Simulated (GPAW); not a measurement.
# Refractive index and extinction of CsI

CsI, cubic, space group Pm3̄m (No. 221), a = 4.567 Å. GPAW computed the response with LDA, with local fields in the random-phase approximation (RPA), on a mesh of 12 × 12 × 12 k-points, with Lorentzian lines of 0.20 eV full width, widened afterwards by a Gaussian of 0.34 eV to dampen the ripples of the k-mesh. The curves follow from the dielectric function.

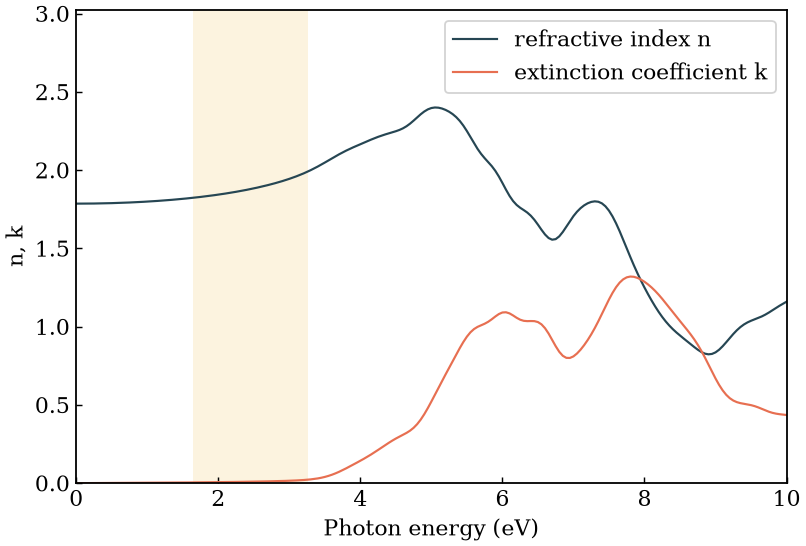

Far below the gap n is 1.79, and at 3 eV it has grown to 1.94. The smallest vertical gap on the mesh is 3.62 eV. n is largest at 5.1 eV, with 2.40. k, which sets how fast the wave dies away, is largest at 7.8 eV (1.32). Visible light is shaded. All of it lies below the calculated gap, so a perfect crystal would be colourless at this level.

Weak waves in the curves can still stem from the k-mesh. Excitons, which would raise the index near the gap, are left out. LDA as a rule gives too small a gap, and with it too large a refractive index. Spin–orbit coupling, sizeable for I, isn't included.

Measured cost of this study's runs, whether or not they are used above (GPAW, LDA, CsI, 2 atoms, cutoff 450 eV), all on 1 thread of Arm Neoverse V1, shared host:

| run | k-mesh | local-field cutoff | wall time |
| --- | --- | --- | --- |
| SCF | 5×5×5 | – | 4 s |
| states at fixed density | 12×12×12 | – | 3.9 min |
| dielectric function | 12×12×12 | 120 eV | 58 s |

Each time is that of one step. Some steps read the files of earlier runs, which need not all be listed here.
